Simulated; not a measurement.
**Quasiparticle gap of BaSrYSbO6 (F-43m)**

How far does one-shot GW move the PBE gap of BaSrYSbO6 (F-43m)?

Method: PBE, then G0W0 on it, plane waves, PAW.

### 1. Starting point

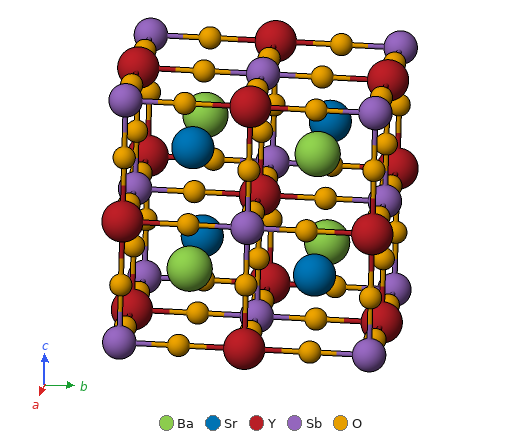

The cell as given, slightly off an axis (barium green, strontium blue, yttrium red, antimony purple, oxygen orange). This picture shows the conventional cell, with its axes. Some periodic images of atoms are drawn too.

The cell and positions are those that the Materials Project relaxed with its own functionals (PBE, PBE+U or r2SCAN), kept fixed. At the settings of the band run the largest force is still 0.12 eV/Å. Spin-orbit coupling is left out unless a step names it.

### 2. The PBE band structure

The cheap functional maps the bands first; the places of the edges decide which points the dearer methods must see.

This step: DFT, PBE, plane waves, PAW; PAW set soft_1.

input.yaml reads:

```yaml
crystal:
  lattice:
    - [0.0, 4.23260211, 4.23260211]
    - [4.23260211, 0.0, 4.23260211]
    - [4.23260211, 4.23260211, 0.0]
  atoms:
    - { symbol: Ba, position: [0.25, 0.25, 0.25] }
    - { symbol: Sr, position: [0.75, 0.75, 0.75] }
    - { symbol: "Y", position: [0.5, 0.5, 0.5] }
    - { symbol: Sb, position: [0.0, 0.0, 0.0] }
    - { symbol: O, position: [0.76308336, 0.23691664, 0.23691664] }
    - { symbol: O, position: [0.23691664, 0.76308336, 0.76308336] }
    - { symbol: O, position: [0.76308336, 0.76308336, 0.23691664] }
    - { symbol: O, position: [0.23691664, 0.23691664, 0.76308336] }
    - { symbol: O, position: [0.23691664, 0.76308336, 0.23691664] }
    - { symbol: O, position: [0.76308336, 0.23691664, 0.76308336] }
kpoints:
  mp_grid: { grid: [6, 6, 6] }
  band_path:
    path:
      - [[0.0, 0.0, 0.0], [-0.5, -0.5, 0.0], [-0.375, -0.375, 0.25]]
      - [[-0.375, 0.0, 0.375], [0.0, 0.0, 0.0], [0.0, 0.0, 0.5], [-0.5, -0.25, 0.25], [-0.5, -0.5, 0.0]]
    npoints: 10
hamiltonian:
  xc: pbe
  pseudopotentials: { kind: paw, paw: { folder: soft_1 } }
scf:
  occupations: { method: fermi_dirac, width: 0.02 }
  n_extra_bands: 7
output:
  eigenvalues: true
  forces: true
  stress: true
  write_density: true
  write_potential: true
  elf: true
  volumetric_format: npy
```

Launch:

```bash
dft run input.yaml --threads 2 --pin off --max-ram 92160MiB --backend cuda --events-out ev --progress --plain --runs-dir out --devices 1 --max-vram 13GiB
```

Numbers of over 12 decimals in the logs are rounded to 6 here.

The program printed:

```text
scf.n_extra_bands = 7 over 41 filled bands (N_el = 82.0): the run solves 48 bands
GPUs: using 1 of 1 available (devices: 1).
Engine: dft, x86_64-unknown-linux-gnu
Pseudopotentials: kind: paw
Pseudopotential: Ba, paw, valence charge 10, recommended cutoff 420 eV (normal), soft_1/Ba.paw
Pseudopotential: Sr, paw, valence charge 10, recommended cutoff 420 eV (normal), soft_1/Sr.paw
Pseudopotential: Y, paw, valence charge 11, recommended cutoff 420 eV (normal), soft_1/Y.paw
Pseudopotential: Sb, paw, valence charge 15, recommended cutoff 420 eV (normal), soft_1/Sb.paw
Pseudopotential: O, paw, valence charge 6, recommended cutoff 420 eV (normal), soft_1/O.paw
Functional definition: PBE
  parameter kappa = 0.804
  parameter beta = 0.066725
  exchange = pbe_x(kappa = kappa, mu = beta*pi^2/3)
  correlation = pbe_c(beta = beta)
device memory: the entry about to start is reckoned to put 3.2 GiB on a device that reports 56.6 GiB free (of which the cap on the GPU budget leaves the run 13.0 GiB)
GPU FFT provider: cuFFT
GPU libraries: cuBLAS 13.8.2, cuFFT 12.4.0, cuSOLVER 12.3.4
Crystal: 10 atoms, lattice volume = 151.653 Å³
Basis set: ecut = 420 eV, 2975 PW (Γ), exchange–correlation on 90×90×90 points (8 copies of the dense FFT grid, shifted against one another)
Bands: 48, of which v1, the nominal top of the filled ones, is band 41 counted from 1 (40 counted from 0)
Symmetry: 24 space group operations
Space group: F-43m (ITA 216), of the structure as read, at distance tolerance 5.3e-5 Å
k-points: 16 of 216 (time reversal used)
Non-local potential: Ba, projectors of the file, l = 0: 3, l = 1: 2, l = 2: 2, l = 3: 2
Non-local potential: Sr, projectors of the file, l = 0: 3, l = 1: 2, l = 2: 2
Non-local potential: Y, projectors of the file, l = 0: 3, l = 1: 2, l = 2: 2, l = 3: 1
Non-local potential: Sb, projectors of the file, l = 0: 2, l = 1: 2, l = 2: 2, l = 3: 1
Non-local potential: O, projectors of the file, l = 0: 2, l = 1: 2, l = 2: 1
PAW form: soft (Blöchl's): semilocal exchange-correlation on the pseudo side does not see the compensation charge
PAW one-centre angular grid: Ba, 194 points (default); XC on 64 Gauss nodes
PAW one-centre angular grid: Sr, 110 points (default); XC on 64 Gauss nodes
PAW one-centre angular grid: Y, 590 points (default); XC on 64 Gauss nodes
PAW one-centre angular grid: Sb, 590 points (default); XC on 64 Gauss nodes
PAW one-centre angular grid: O, 110 points (default); XC on 64 Gauss nodes
Initial density: superposition of atomic densities (chi_scale 0.1, normalization cell, long waves kept (reshape's long-wave potential 0.01 eV rms))
Initial wavefunctions: pseudopotential atomic-orbital guess
GPU buffer pool allocated for 91125 grid points (all kernels)
GPU transforms: local potential and band sums: pruned to the plane-wave sphere, on 45×45×45
Functional: x = pbe(κ = 0.804, μ = 0.219515), c = pbe(β = 0.066725)
SCF iter   1: F=—  HF=-23246.204760 eV  |F-HF|=—  |Δ(HF+E_count)|=         —  Δρ=5.90e-2  dr2=1.08e1  ethr=3.10e-3  ⟨swp⟩=12.3  Hψ=4115  notcnv=0
preconditioner: auto → Resta (q_TF=auto, 2.463 Å⁻¹)  ε∞=3.7  [insulator: Δε(μ)=3.391 eV  Ē_g=15.912 eV  σ=0.020 eV  W_gap=1.00  n_scr=50 (ndim 8)  ℏωp=26.3 eV  f_vac=0.000  D(μ)=0.00/eV (n_scr^D=0)  ε∞_Penn≈3.7]
SCF iter   2: F=—  HF=-23243.730327 eV  |F-HF|=—  |Δ(HF+E_count)|=    2.47e0  Δρ=2.85e-2  dr2=2.01e0  ethr=3.10e-3  ⟨swp⟩=4.8  Hψ=1622  notcnv=0  defer=25
SCF iter   3: F=—  HF=-23243.382302 eV  |F-HF|=—  |Δ(HF+E_count)|=   3.48e-1  Δρ=1.76e-2  dr2=3.25e-1  ethr=2.45e-3  ⟨swp⟩=3.1  Hψ=1398  notcnv=0  defer=25
SCF iter   4: F=—  HF=-23243.334075 eV  |F-HF|=—  |Δ(HF+E_count)|=   4.82e-2  Δρ=4.84e-3  dr2=3.39e-2  ethr=3.97e-4  ⟨swp⟩=3.1  Hψ=1349  notcnv=0  defer=27
SCF iter   5: F=—  HF=-23243.343346 eV  |F-HF|=—  |Δ(HF+E_count)|=   9.27e-3  Δρ=1.04e-3  dr2=2.04e-3  ethr=4.14e-5  ⟨swp⟩=3.9  Hψ=1383  notcnv=0  defer=27
SCF iter   6: F=—  HF=-23243.344466 eV  |F-HF|=—  |Δ(HF+E_count)|=   1.12e-3  Δρ=2.05e-4  dr2=8.65e-5  ethr=2.49e-6  ⟨swp⟩=2.4  Hψ=1305  notcnv=0  defer=27
SCF iter   7: F=—  HF=-23243.344582 eV  |F-HF|=—  |Δ(HF+E_count)|=   1.16e-4  Δρ=4.56e-5  dr2=5.27e-6  ethr=1.06e-7  ⟨swp⟩=2.0  Hψ=1411  notcnv=0  defer=27
SCF iter   8: F=—  HF=-23243.344581 eV  |F-HF|=—  |Δ(HF+E_count)|=   4.49e-7  Δρ=1.21e-5  dr2=3.59e-7  ethr=6.43e-9  ⟨swp⟩=2.1  Hψ=1321  notcnv=0  defer=27
SCF iter   9: F=-23243.344581 eV  HF=-23243.344581 eV  |F-HF|=2.50e-9  |Δ(HF+E_count)|=   6.93e-8  Δρ=2.27e-6  dr2=7.88e-9  ethr=1.22e-10  ⟨swp⟩=20.7  Hψ=7717  notcnv=0
SCF 1 converged in 9 iterations: F = -23243.344581 eV  dr2 = 7.88e-9
  greatest PAW one-centre occupation: 0.998 electrons in one spin orbital (limit 2), on the Sb atom at site 3 (counted from 0), in its partial waves of l = 2
device memory: the entry about to start is reckoned to put 2.5 GiB on a device that reports 55.3 GiB free (of which the cap on the GPU budget leaves the run 13.0 GiB)
NSCF: frozen V_eff on 62 k-points
SCF converged after 9 iterations
Free energy (F): -23243.344581 eV
Harris-Foulkes:  -23243.344581 eV  (|F-HF|=2.50e-9)
Internal energy: -23243.344581 eV  (E = F + TS)
E sigma→0 (E₀):  -23243.344581 eV
Fermi energy:    10.629930 eV
--- Per-component energies (eV) ---
  E_band       = -300.641419
  E_kinetic    = 1888.236602
  E_local      = -5198.612337  (includes V_loc(G=0)·N_el)
  E_nonlocal   = 1059.903596
  E_hartree    = 1915.323457
  E_xc         = -1084.841362
  E_vxc        = -1134.424824  (∫ρ·V_xc dr)
  E_paw        = -16226.307892  (= ΣΔE_a)
  E_vpaw       = -746.398138  (= ΣTr[D̂ρ^β])
  E_aug_tail   = 0.004739  (compensation charges beyond the density's cutoff)
  E_ewald      = -5597.051384
  E_smearing   = -0.000000  (= −TS)
  E_closure    = 0.000000  (closes the sum)
  Σ components = -23243.344581   (vs F -23243.344581, Δ=0.00e0)
--- Forces (eV/Å), atoms counted from 1 ---
  atom   1  Ba    -0.00000000     0.00000000    -0.00000000
  atom   2  Sr     0.00000000    -0.00000000    -0.00000000
  atom   3  Y      0.00000000    -0.00000000    -0.00000000
  atom   4  Sb     0.00000000     0.00000000     0.00000000
  atom   5  O      0.11980641     0.00000000    -0.00000000
  atom   6  O     -0.11980641    -0.00000000     0.00000000
  atom   7  O      0.00000000    -0.00000000    -0.11980641
  atom   8  O     -0.00000000     0.00000000     0.11980641
  atom   9  O     -0.00000000     0.11980641     0.00000000
  atom  10  O      0.00000000    -0.11980641    -0.00000000
  max |Σ_I F_I| component: 2.78e-17 eV/Å
--- Stress (GPa, compression-positive) ---
       -0.901158      -0.000000      -0.000000
        0.000000      -0.901158       0.000000
       -0.000000       0.000000      -0.901158
  P = ⅓ Tr σ = -0.9012 GPa (-9.012 kbar)
--- Band table (eV; the first three rows and the last of 16) ---
  k-point 0: bands = [... 37 lower, 8.1728, 8.8251, 8.8251, 8.8251, 12.3943, 13.6728, 13.6728, 14.1726, ... 3 higher]
  k-point 1: bands = [... 37 lower, 8.1666, 8.6848, 8.6848, 8.7596, 12.8009, 13.9191, 13.9191, 14.1972, ... 3 higher]
  k-point 2: bands = [... 37 lower, 8.1060, 8.4463, 8.4463, 8.5937, 13.5914, 14.3068, 14.3068, 14.3963, ... 3 higher]
  k-point 15: bands = [... 37 lower, 7.7249, 7.7768, 8.1262, 8.6122, 13.1327, 15.0247, 15.2011, 15.2663, ... 3 higher]
```

It took 13 s on 1 × NVIDIA H100 80GB HBM3 (shared by 6 runs) with 2 threads of AMD EPYC 7R13 (Zen 3), shared host; peak memory 1 GiB; 9.6 s of CPU time.

Reading the cycles: dr2 is the Hartree energy of the density residual (eV), the measure of convergence; HF is the Harris–Foulkes estimate of the energy, which meets the free energy F at convergence.

Numbers from this step:

- pressure: -0.9012 GPa
- filled bands: 41
- gap: 3.569 eV
- valence top at: Γ
- conduction bottom at: Γ
- least direct gap: 3.569 eV

The gap is direct, at Γ.

The electronic bands at the labelled points (eV, zero at the top of the highest nominally filled band):

```
    point  band 38  band 39  band 40  band 41  band 42  band 43  band 44  band 45
        Γ    -0.65     0.00     0.00     0.00     3.57     4.85     4.85     5.35
        X    -1.14    -0.93    -0.93    -0.05     3.98     6.14     6.34     6.34
        U    -0.92    -0.88    -0.83    -0.21     4.38     6.10     6.34     6.38
jump to K    -0.92    -0.88    -0.83    -0.21     4.38     6.10     6.34     6.38
        Γ    -0.65     0.00     0.00     0.00     3.57     4.85     4.85     5.35
        L    -0.66    -0.44    -0.44    -0.36     5.23     5.67     5.67     5.67
        W    -1.18    -1.09    -0.46    -0.38     4.44     6.24     6.32     6.42
        X    -1.14    -0.93    -0.93    -0.05     3.98     6.14     6.34     6.34
```

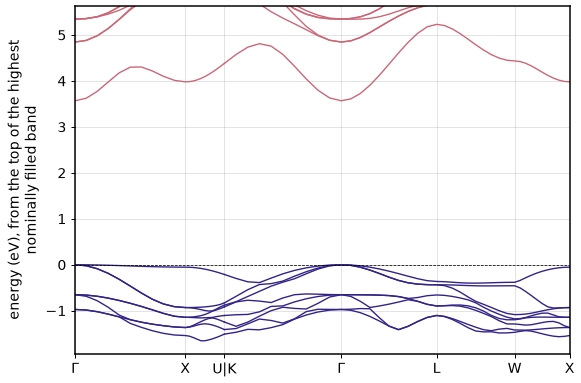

Electronic bands along the path; lines of filled and empty bands in two colours.

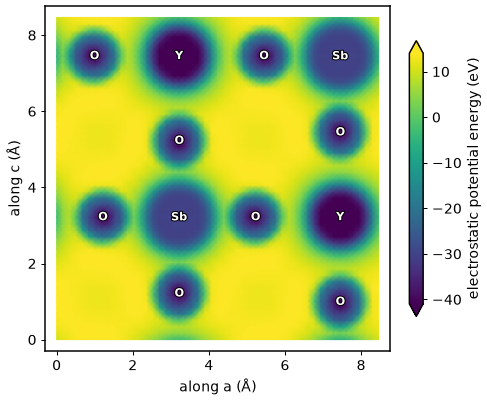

Electrostatic potential energy in the ac plane of the conventional cell at fractional y = 0.000, with atoms of Y and Sb and O within 0.2 Å of it. With pseudopotentials it is smooth inside the atoms' cores, unlike the true potential. The map starts off the cell's origin, so that atoms lie inside it.

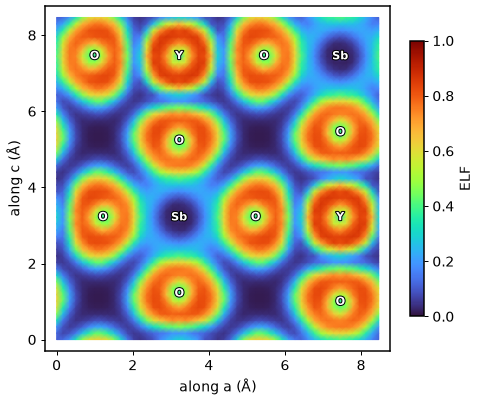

ELF in the ac plane of the conventional cell at fractional y = 0.000, with atoms of Y and Sb and O within 0.2 Å of it. It is the smooth field of the valence electrons, not physical close to the nuclei. The map starts off the cell's origin, so that atoms lie inside it.

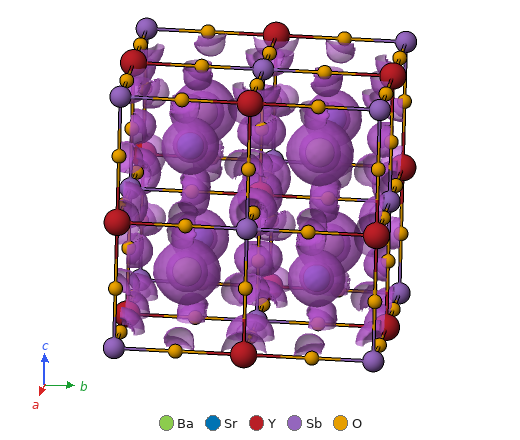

Surface of ELF = 0.79.

[end of part 1 of 2]

[Paths, hosts, dates, memory and timing lines, banners, echoed tables and standing remarks are left out of the program output.]

[Logs are printed without paths, hosts, clocks, repeated set-up lines and the standing remarks that a program may print on its own settings, such as how far it seeks lower states.]

[Runs of the session that timed out or met a known fault of the program may be left out.]

[Cells called generated may have been cut or substituted from an entry of the Crystallography Open Database or the Materials Project.]

[Hosts, paths, dates, database ids (printed as entryN), source tags and the programs' standing remarks are cut or masked in the printed files.]
